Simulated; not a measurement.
# Single-point calculation of LiAl₄O

System: LiAl₄O (P1, 6 atoms in the cell).
Method: DFT PBE, scalar-relativistic, plane waves, PAW, spin-polarised.

The structure was made by a generator, so it may or may not be a known phase. Figures and captions count atoms from 1; the log counts them from 0 in places.

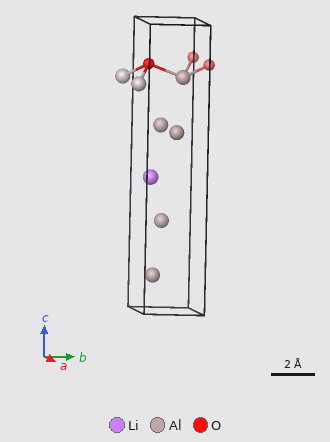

*The input geometry (ball-and-stick view of the cell of the calculation, seen slightly off an axis; neighbours outside the cell are drawn fainter).*

**Input**
```yaml
crystal:
  lattice:
    - [2.8113930762, 0.0, 0.0]
    - [1.3915122033, 2.5561794679, 0.0]
    - [1.1219330241, 0.1280674959, 13.8845766058]
  atoms:
    - { symbol: Li, position: [0.8013628149, 0.1129618086, 0.4682959075] }
    - { symbol: Al, position: [0.1949494343, 0.4687412847, 0.3039172484] }
    - { symbol: Al, position: [0.9258263302, 0.1466722808, 0.1339411314] }
    - { symbol: Al, position: [0.3517913137, 0.7350975853, 0.8027018482] }
    - { symbol: Al, position: [0.0653058108, 0.4583973798, 0.6301438628] }
    - { symbol: O, position: [0.6607642961, 0.0781296608, 0.8553960016], spin: 1.0 }
basis:
  ecutwfc: 420
kpoints:
  mp_grid: { grid: [8, 6, 2] }
hamiltonian:
  xc: pbe
scf:
  occupations: { method: gaussian, width: 0.1 }
  lower_state_search: "off"
output:
  forces: true
  stress: true
  eigenvalues: true
  populations: true
magnetization:
  spin_polarized: true
```

Run on 1 thread of Intel Xeon (Sapphire Rapids), 32 GiB of memory available, shared host.

Launch command:
```bash
dft run input.yaml --threads 1 --pin off --max-ram 2560MiB --backend cpu --events-out ev --progress --plain --runs-dir out
```

**The program's output**
```
Engine: dft, x86_64-unknown-linux-gnu
Pseudopotentials: kind: paw
Pseudopotential: Li, paw, valence charge 3, recommended cutoff 420 eV (normal), Li.paw
Pseudopotential: Al, paw, valence charge 3, recommended cutoff 420 eV (normal), Al.paw
Pseudopotential: O, paw, valence charge 6, recommended cutoff 420 eV (normal), O.paw
Functional definition: PBE
  parameter kappa = 0.804
  parameter beta = 0.06672455060314922
  exchange = pbe_x(kappa = kappa, mu = beta*pi^2/3)
  correlation = pbe_c(beta = beta)
Crystal: 6 atoms, lattice volume = 99.780 Å³
Basis set: ecut = 420 eV, 1945 PW (Γ), exchange–correlation on 40×40×192 points (8 copies of the dense FFT grid, shifted against one another)
Bands: 17, of which v1, the nominal top of the filled ones, is band 11 counted from 1 (10 counted from 0)
Symmetry: 1 space group operations
Space group: P1 (ITA 1), of the structure as read, at distance tolerance 4.6e-5 Å
Magnetic group: BNS 1.1 (UNI 1), of the structure as read, at distance tolerance 4.6e-5 Å
k-points: 52 of 96 (time reversal used)
Non-local potential: Li, projectors of the file, l = 0: 3, l = 1: 2, l = 2: 1
Non-local potential: Al, projectors of the file, l = 0: 2, l = 1: 2, l = 2: 1
Non-local potential: O, projectors of the file, l = 0: 2, l = 1: 2, l = 2: 1
PAW form: soft (Blöchl's): semilocal exchange-correlation on the pseudo side does not see the compensation charge
PAW one-centre angular grid: Li, 110 points (default); XC on 64 Gauss nodes
PAW one-centre angular grid: Al, 110 points (default); XC on 64 Gauss nodes
PAW one-centre angular grid: O, 110 points (default); XC on 64 Gauss nodes
Initial density: superposition of atomic densities (chi_scale 0.1, normalization cell, long waves of neutral atoms (reshape's long-wave potential 7.54 eV rms, cloud 1.94 Å wide))
Starting moments: Σ|m| = 1 μB on 1 of 6 sites
Initial wavefunctions: pseudopotential atomic-orbital guess
Functional: x = pbe(κ = 0.804, μ = 0.2195149727645171), c = pbe(β = 0.06672455060314922)
SCF iter   1: F=—  HF=-2924.513505 eV  |F-HF|=—  |Δ(HF+E_count)|=         —  Δρ=3.27e-2 (↑3.27e-2 ↓2.73e-2)  dr2=9.37e0  dr2_m=5.94e-1  M=0.023 μB ∫|m|=0.256 μB  β_m=0.30  ethr=3.10e-3  ⟨swp⟩=7.9  Hψ=12702  notcnv=0  defer=2
preconditioner: auto → none  [metal: Δε(μ)=0.082 eV  Ē_g=7.543 eV  σ=0.100 eV  W_gap=0.42  n_scr=8 (ndim 8)  ℏωp=15.3 eV  f_vac=0.007  D(μ)=0.81/eV (n_scr^D=4)  sad-step TF]
SCF iter   2: F=—  HF=-2924.386154 eV  |F-HF|=—  |Δ(HF+E_count)|=   1.27e-1  Δρ=2.39e-2 (↑2.39e-2 ↓2.16e-2)  dr2=5.88e0  dr2_m=3.36e-1  M=0.016 μB ∫|m|=0.201 μB  β_m=0.30  ethr=3.10e-3  ⟨swp⟩=1.1  Hψ=2615  notcnv=0  defer=20
SCF iter   3: F=—  HF=-2924.303488 eV  |F-HF|=—  |Δ(HF+E_count)|=   8.27e-2  Δρ=2.06e-2 (↑1.37e-2 ↓2.06e-2)  dr2=7.65e0  dr2_m=1.98e-1  M=0.013 μB ∫|m|=0.136 μB  β_m=0.30  ethr=3.10e-3  ⟨swp⟩=4.1  Hψ=4172  notcnv=0  defer=80
SCF iter   4: F=—  HF=-2923.930194 eV  |F-HF|=—  |Δ(HF+E_count)|=   3.73e-1  Δρ=1.21e-2 (↑1.07e-2 ↓1.21e-2)  dr2=6.65e-1  dr2_m=1.07e-1  M=0.025 μB ∫|m|=0.111 μB  β_m=0.30  ethr=3.10e-3  ⟨swp⟩=2.2  Hψ=2920  notcnv=0  defer=163
SCF iter   5: F=—  HF=-2923.900671 eV  |F-HF|=—  |Δ(HF+E_count)|=   2.95e-2  Δρ=9.33e-3 (↑7.63e-3 ↓9.33e-3)  dr2=5.26e-2  dr2_m=6.20e-2  M=0.007 μB ∫|m|=0.087 μB  β_m=0.30  ethr=3.10e-3  ⟨swp⟩=1.2  Hψ=2610  notcnv=0  defer=154
SCF iter   6: F=—  HF=-2923.913139 eV  |F-HF|=—  |Δ(HF+E_count)|=   1.25e-2  Δρ=6.47e-3 (↑6.42e-3 ↓6.47e-3)  dr2=1.06e-1  dr2_m=3.56e-2  M=0.008 μB ∫|m|=0.068 μB  β_m=0.30  ethr=2.51e-4  ⟨swp⟩=2.4  Hψ=2629  notcnv=0  defer=172
SCF iter   7: F=—  HF=-2923.914368 eV  |F-HF|=—  |Δ(HF+E_count)|=   1.23e-3  Δρ=5.05e-3 (↑5.05e-3 ↓4.50e-3)  dr2=1.89e-2  dr2_m=2.03e-2  M=0.004 μB ∫|m|=0.055 μB  β_m=0.30  ethr=2.51e-4  ⟨swp⟩=1.4  Hψ=1633  notcnv=0  defer=172
SCF iter   8: F=—  HF=-2923.917061 eV  |F-HF|=—  |Δ(HF+E_count)|=   2.69e-3  Δρ=3.66e-3 (↑3.66e-3 ↓3.54e-3)  dr2=1.28e-3  dr2_m=1.17e-2  M=0.004 μB ∫|m|=0.044 μB  β_m=0.30  ethr=8.99e-5  ⟨swp⟩=1.1  Hψ=2127  notcnv=0  defer=172
Mixer restart at iter 8: flushing history
spin-set hold released at iteration 8 (site moments contracting): the magnetisation degrees of freedom join the quasi-Newton model from the next iteration; the mixer history was flushed
SCF iter   9: F=—  HF=-2923.920055 eV  |F-HF|=—  |Δ(HF+E_count)|=   2.99e-3  Δρ=2.86e-3 (↑2.86e-3 ↓2.70e-3)  dr2=1.62e-2  dr2_m=6.93e-3  M=0.002 μB ∫|m|=0.034 μB  β_m=0.30  ethr=6.08e-6  ⟨swp⟩=2.1  Hψ=2712  notcnv=0  defer=173
SCF iter  10: F=—  HF=-2923.931131 eV  |F-HF|=—  |Δ(HF+E_count)|=   1.11e-2  Δρ=2.61e-3 (↑2.45e-3 ↓2.61e-3)  dr2=2.11e-1  dr2_m=4.48e-3  M=0.003 μB ∫|m|=0.028 μB  β_m=0.01  ethr=6.08e-6  ⟨swp⟩=2.1  Hψ=2636  notcnv=0  defer=173  recentre
SCF iter  11: F=—  HF=-2923.919325 eV  |F-HF|=—  |Δ(HF+E_count)|=   1.18e-2  Δρ=2.73e-3 (↑2.73e-3 ↓2.67e-3)  dr2=3.13e-4  dr2_m=6.60e-3  M=0.002 μB ∫|m|=0.034 μB  β_m=0.01  ethr=6.08e-6  ⟨swp⟩=2.0  Hψ=2953  notcnv=0  defer=173
SCF iter  12: F=—  HF=-2923.920019 eV  |F-HF|=—  |Δ(HF+E_count)|=   6.94e-4  Δρ=2.35e-3 (↑2.35e-3 ↓2.33e-3)  dr2=8.64e-5  dr2_m=4.98e-3  M=0.002 μB ∫|m|=0.030 μB  β_m=0.03  ethr=1.49e-6  ⟨swp⟩=1.4  Hψ=2104  notcnv=0  defer=172
SCF iter  13: F=—  HF=-2923.921075 eV  |F-HF|=—  |Δ(HF+E_count)|=   1.06e-3  Δρ=1.78e-3 (↑1.78e-3 ↓1.68e-3)  dr2=1.71e-4  dr2_m=2.70e-3  M=0.002 μB ∫|m|=0.022 μB  β_m=0.07  ethr=4.11e-7  ⟨swp⟩=2.0  Hψ=2590  notcnv=0  defer=173
SCF iter  14: F=—  HF=-2923.922224 eV  |F-HF|=—  |Δ(HF+E_count)|=   1.15e-3  Δρ=1.81e-4 (↑1.81e-4 ↓1.70e-4)  dr2=2.68e-5  dr2_m=2.47e-5  M=-0.000 μB ∫|m|=0.004 μB  β_m=0.21  ethr=4.11e-7  ⟨swp⟩=3.3  Hψ=3272  notcnv=0  defer=173
SCF iter  15: F=—  HF=-2923.922236 eV  |F-HF|=—  |Δ(HF+E_count)|=   1.16e-5  Δρ=1.44e-4 (↑1.44e-4 ↓1.40e-4)  dr2=7.41e-6  dr2_m=1.63e-5  M=-0.000 μB ∫|m|=0.004 μB  β_m=0.40  ethr=1.28e-7  ⟨swp⟩=2.2  Hψ=2228  notcnv=0  defer=173
SCF iter  16: F=—  HF=-2923.922262 eV  |F-HF|=—  |Δ(HF+E_count)|=   2.56e-5  Δρ=6.14e-5 (↑6.14e-5 ↓5.71e-5)  dr2=3.29e-6  dr2_m=2.87e-6  M=-0.000 μB ∫|m|=0.002 μB  β_m=0.43  ethr=3.53e-8  ⟨swp⟩=2.0  Hψ=2586  notcnv=0  defer=173
SCF iter  17: F=—  HF=-2923.922267 eV  |F-HF|=—  |Δ(HF+E_count)|=   5.12e-6  Δρ=1.80e-5 (↑1.80e-5 ↓1.63e-5)  dr2=4.63e-7  dr2_m=2.47e-7  M=-0.000 μB ∫|m|=0.001 μB  β_m=0.41  ethr=1.57e-8  ⟨swp⟩=2.0  Hψ=2585  notcnv=0  defer=173
iter 18 did not close the SCF: its close was put off for a magnetic moment that had not settled (scf_convergence_deferred on its scf_iter line)
SCF iter  18: F=-2923.922267 eV  HF=-2923.922267 eV  |F-HF|=4.18e-8  |Δ(HF+E_count)|=   5.00e-7  Δρ=4.75e-6 (↑4.48e-6 ↓4.75e-6)  dr2=2.53e-8  dr2_m=1.71e-8  M=-0.000 μB ∫|m|=0.000 μB  β_m=0.50  ethr=4.76e-10  ⟨swp⟩=11.0  Hψ=10267  notcnv=0
SCF iter  19: F=—  HF=-2923.922267 eV  |F-HF|=—  |Δ(HF+E_count)|=   8.20e-8  Δρ=3.53e-6 (↑3.53e-6 ↓2.93e-6)  dr2=4.02e-7  dr2_m=6.17e-9  M=-0.000 μB ∫|m|=0.000 μB  β_m=0.35  ethr=1.21e-10  ⟨swp⟩=2.0  Hψ=2524  notcnv=0  recentre
iter 20 did not close the SCF: its close was put off for a magnetic moment that had not settled (scf_convergence_deferred on its scf_iter line)
SCF iter  20: F=-2923.922267 eV  HF=-2923.922267 eV  |F-HF|=2.61e-9  |Δ(HF+E_count)|=   1.95e-8  Δρ=2.84e-6 (↑2.08e-6 ↓2.84e-6)  dr2=2.29e-8  dr2_m=4.95e-9  M=-0.000 μB ∫|m|=0.000 μB  β_m=0.37  ethr=1.21e-10  ⟨swp⟩=2.0  Hψ=4604  notcnv=0
iter 21 did not close the SCF: its close was put off for a magnetic moment that had not settled (scf_convergence_deferred on its scf_iter line)
SCF iter  21: F=-2923.922267 eV  HF=-2923.922267 eV  |F-HF|=5.76e-8  |Δ(HF+E_count)|=   1.87e-8  Δρ=1.77e-6 (↑1.66e-6 ↓1.77e-6)  dr2=6.80e-8  dr2_m=2.23e-9  M=-0.000 μB ∫|m|=0.000 μB  β_m=0.28  ethr=1.09e-10  ⟨swp⟩=1.8  Hψ=4675  notcnv=0  recentre
iter 22 did not close the SCF: its close was put off for a magnetic moment that had not settled (scf_convergence_deferred on its scf_iter line)
SCF iter  22: F=-2923.922267 eV  HF=-2923.922267 eV  |F-HF|=1.12e-9  |Δ(HF+E_count)|=  2.23e-10  Δρ=1.47e-6 (↑1.47e-6 ↓1.38e-6)  dr2=8.20e-9  dr2_m=1.76e-9  M=-0.000 μB ∫|m|=0.000 μB  β_m=0.30  ethr=1.09e-10  ⟨swp⟩=2.0  Hψ=4263  notcnv=0
iter 23 did not close the SCF: its close was put off for a magnetic moment that had not settled (scf_convergence_deferred on its scf_iter line)
SCF iter  23: F=-2923.922267 eV  HF=-2923.922267 eV  |F-HF|=9.46e-10  |Δ(HF+E_count)|=   9.33e-9  Δρ=6.34e-7 (↑6.34e-7 ↓5.03e-7)  dr2=1.94e-10  dr2_m=2.70e-10  M=-0.000 μB ∫|m|=0.000 μB  β_m=0.57  ethr=3.91e-11  ⟨swp⟩=1.2  Hψ=4616  notcnv=0
iter 24 did not close the SCF: its close was put off for a magnetic moment that had not settled (scf_convergence_deferred on its scf_iter line)
SCF iter  24: F=-2923.922267 eV  HF=-2923.922267 eV  |F-HF|=1.57e-10  |Δ(HF+E_count)|=   1.42e-9  Δρ=2.75e-7 (↑2.75e-7 ↓1.94e-7)  dr2=4.12e-11  dr2_m=4.76e-11  M=-0.000 μB ∫|m|=0.000 μB  β_m=0.62  ethr=1.00e-12  ⟨swp⟩=1.0  Hψ=4671  notcnv=0
SCF iter  25: F=-2923.922267 eV  HF=-2923.922267 eV  |F-HF|=4.55e-13  |Δ(HF+E_count)|=  2.96e-10  Δρ=8.11e-8 (↑7.48e-8 ↓8.11e-8)  dr2=1.58e-11  dr2_m=3.49e-12  M=-0.000 μB ∫|m|=0.000 μB  ethr=1.00e-12  ⟨swp⟩=1.0  Hψ=4640  notcnv=0
WARN: the starting moments were not kept: the SCF closed with an absolute magnetisation of 5.4e-6 μB, where they sum to 1 μB in size (1 site). That is at most 0.1 of that sum. Measured as dr2_m measures the in/out step, that magnetisation stands 1.4e-12 eV from none, at or under the dr2_threshold of 1.0e-7 eV: it is no larger than a step whose dr2_m would equal this threshold. The system may hold no moment; this SCF shows only that its start led to no more than that. To try another start: raise the starting moments (crystal.atoms[].spin, magnetization.per_species, magnetization.initial_magnetization, or on a non-collinear deck that types none of these the spinor_matrix: blocks that start its atoms; where the total moment is fixed, keep their sum and leave initial_magnetization as it is; typed ones take the place of any that the run laid by itself, positive ones on a crystal's lanthanoids without a Hubbard term where scf.initial_density.shell_occupations: [] is typed) or, if the notice of its spin-set hold's release reads "site moments contracting" or "site moments show no strong build", lengthen the hold (scf.mixing.spin_hold: { on: { confirm: 4 } }). Each may lead to a state that holds a moment. A second SCF, from the converged charge density, with the starting moments and any scf.initial_density.shell_occupations laid on it anew, would have followed, and was not run: the deck does not ask for one (magnetization.retry_lost_moments is false, the default). To let it run, set magnetization.retry_lost_moments: true and run the deck again, where that key's refused combinations let it; where memory then withholds it, that run's warning says so.
SCF 1 converged in 25 iterations: F = -2923.922267 eV  dr2 = 1.58e-11
  greatest PAW one-centre occupation: 1.000 electrons in one spin orbital (limit 2), on the Li atom at site 0 (counted from 0), in its partial waves of l = 0
```

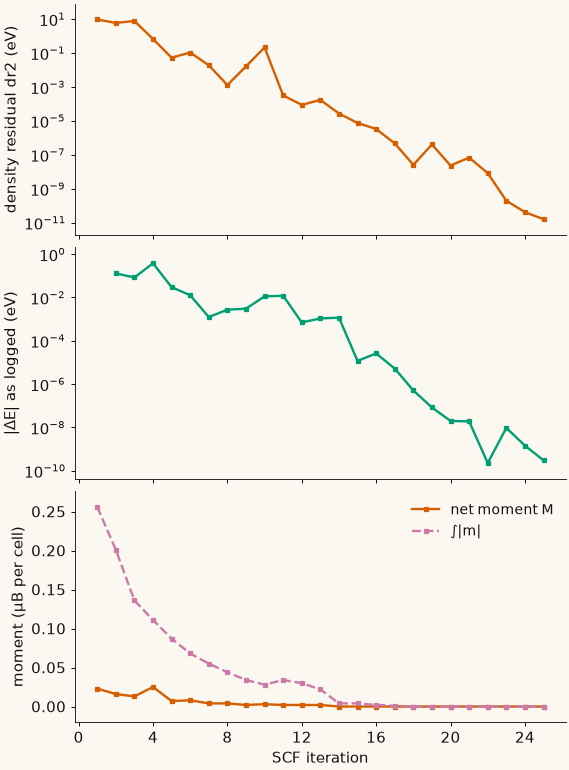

*Convergence of the self-consistent field: density residual dr2, size of the energy change and magnetic moment against the SCF iteration.*

The residual falls unevenly and jumps up by a factor of two or more 5 times on the way down. The net moment stays at 0.0 μB per cell, and ∫|m| falls to zero.

```
SCF converged after 25 iterations
Magnetization: -0.0000 μB (10.5000 up, 10.5000 down)
Absolute magnetization: 0.0000 μB (∫|ρ↑−ρ↓|, with the PAW one-centre terms)
Spin contamination: 0.0000 ħ² per cell (⟨S²⟩ above its minimum at these occupations)
Per-site moments (μB) at R_I (Å): [(-5.02428765926837e-7, 1.1506192838117968), (-1.9420877547085714e-7, 1.1596996439325), (-3.769999562763676e-7, 1.1596996439325), (-2.7373280763667286e-8, 0.7482456751105814), (-1.2375059988879108e-8, 1.1506192838117968), (-2.008618271288259e-8, 0.7482456751105814)]
Free energy (F): -2923.922267 eV
Harris-Foulkes:  -2923.922267 eV  (|F-HF|=4.55e-13)
Internal energy: -2923.913440 eV  (E = F + TS)
E sigma→0 (E₀):  -2923.917853 eV
Entropy (-TS):   -0.008828 eV (-1.471 meV/atom)
Fermi energy:    5.500785 eV
--- Per-component energies (eV) ---
  E_band       = -92.310134
  E_kinetic    = 289.864537
  E_local      = -1033.850335  (includes V_loc(G=0)·N_el)
  E_nonlocal   = 56.072087
  E_hartree    = 441.052060
  E_xc         = -242.735482
  E_vxc        = -222.831643  (∫ρ·V_xc dr)
  E_paw        = -2048.994706  (= ΣΔE_a)
  E_vpaw       = -63.671467  (= ΣTr[D̂ρ^β])
  E_aug_tail   = 0.002507  (compensation charges beyond the density's cutoff)
  E_ewald      = -385.324108
  E_smearing   = -0.008828  (= −TS)
  E_closure    = -0.000000  (closes the sum)
  Σ components = -2923.922267   (vs F -2923.922267, Δ=0.00e0)
--- Forces (eV/Å), atoms counted from 1 ---
  atom   1  Li    -0.00209840    -0.00430491     0.03244651
  atom   2  Al    -0.00097430     0.02087114    -0.14816419
  atom   3  Al    -0.00240940    -0.01915864     0.13086110
  atom   4  Al     0.01238252     0.00406329    -0.06404082
  atom   5  Al     0.00168183    -0.00887887     0.05153982
  atom   6  O     -0.00858275     0.00740730    -0.00264210
  max |Σ_I F_I| component: 6.91e-7 eV/Å
--- Stress (GPa, compression-positive) ---
        1.051521      -0.857453      -0.009724
       -0.857453      -0.703667       0.096935
       -0.009724       0.096921      -0.678288
  P = ⅓ Tr σ = -0.1101 GPa (-1.101 kbar)
--- Band table (eV; the first three rows and the last of 104) ---
  k-point 0 ↑: bands = ["-40.3185", "-15.4746", "-4.3037", "-3.7276", "-1.4838", "-0.9282", "0.7996", "1.1772", "2.2418", "2.5566", "6.6550", "7.4059", "10.9982", "11.7203", "15.8284", "16.1334", "16.2052"]
  k-point 1 ↑: bands = ["-40.3185", "-15.4746", "-4.3053", "-3.7231", "-1.5410", "-0.8407", "0.7995", "1.1772", "1.8848", "2.9920", "6.0638", "8.2783", "9.9491", "12.8378", "14.6524", "16.0652", "16.1808"]
  k-point 2 ↑: bands = ["-40.3131", "-15.2560", "-3.6803", "-3.1864", "-0.8837", "-0.6064", "-0.2442", "1.0169", "2.6792", "3.1747", "7.0701", "8.1786", "10.6484", "11.2143", "11.8534", "12.1440", "13.3005"]
  k-point 51 ↓: bands = ["-40.2913", "-14.3801", "-2.9600", "0.0702", "0.4029", "1.6060", "1.6561", "2.3873", "3.0298", "4.0872", "4.6233", "5.8196", "7.2645", "7.9935", "8.3244", "10.2737", "11.4789"]
--- Löwdin populations: 6 sites ---
  site symbol       q [e]    m [muB]
     0     Li      2.3544    -0.0000
     1     Al      3.2316    -0.0000
     2     Al      2.9283    -0.0000
     3     Al      2.0099     0.0000
     4     Al      3.3688    -0.0000
     5      O      6.8093    -0.0000
  spilling = 0.014180 (of n_electrons = 21.000000)
```

**File populations.tsv**
```
# site	symbol	l	j	q_up	q_dn
# orbitals = lowdin
# n_electrons = 21.000000
# spilling = 0.014180
0	Li	0_1S	-	0.971633	0.971633
0	Li	0_2S	-	0.205548	0.205548
1	Al	0_3S	-	0.508624	0.508624
1	Al	1_3P	-	1.107182	1.107182
2	Al	0_3S	-	0.517807	0.517808
2	Al	1_3P	-	0.946332	0.946332
3	Al	0_3S	-	0.285697	0.285697
3	Al	1_3P	-	0.719247	0.719247
4	Al	0_3S	-	0.510556	0.510556
4	Al	1_3P	-	1.173849	1.173849
5	O	0_2S	-	0.825691	0.825691
5	O	1_2P	-	2.578945	2.578945
```

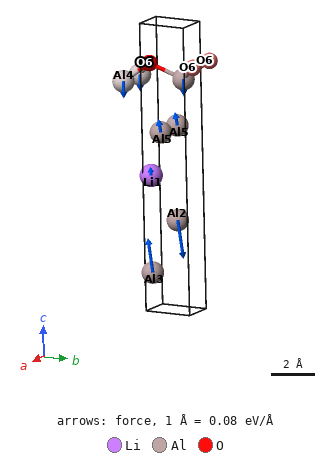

*Forces on the atoms as blue arrows (ball-and-stick view of the cell of the calculation, seen slightly off an axis; neighbours outside the cell are drawn fainter; atoms are numbered from 1 in the order of the input).*

The largest act on Al2 (0.15 eV/Å); Al3 (0.13 eV/Å); Al4 (0.07 eV/Å); Al5 (0.05 eV/Å). The geometry is not a stationary point of this energy.

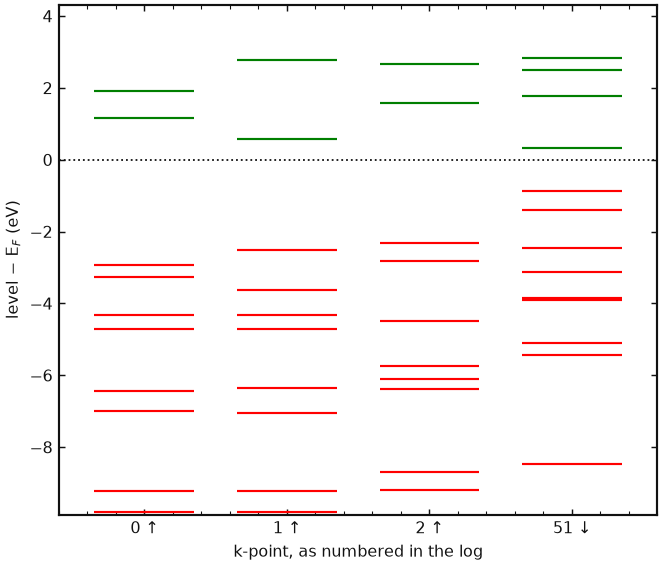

*Kohn–Sham levels near the Fermi level (dotted) at the few k-points that the log prints; levels within 0.02 eV of each other stand side by side.*

The system is metallic on the full mesh.

**Summary**

- outcome: converged
- space group (tolerance 0.01 Å): P1 (1)
- electrons treated: 21
- free energy: −2923.9223 eV
- Fermi energy: 5.501 eV
- gap on the k-point mesh: none (metallic)
- net moment of the cell: 0.00 μB
- integrated absolute moment: 0.00 μB
- pressure: −0.11 GPa
- largest force (length of the vector): 0.150 eV/Å
- wall time: 29 s
- peak memory: 0.45 GiB

**Notes**

Warnings of the run: some starting moments were not kept.
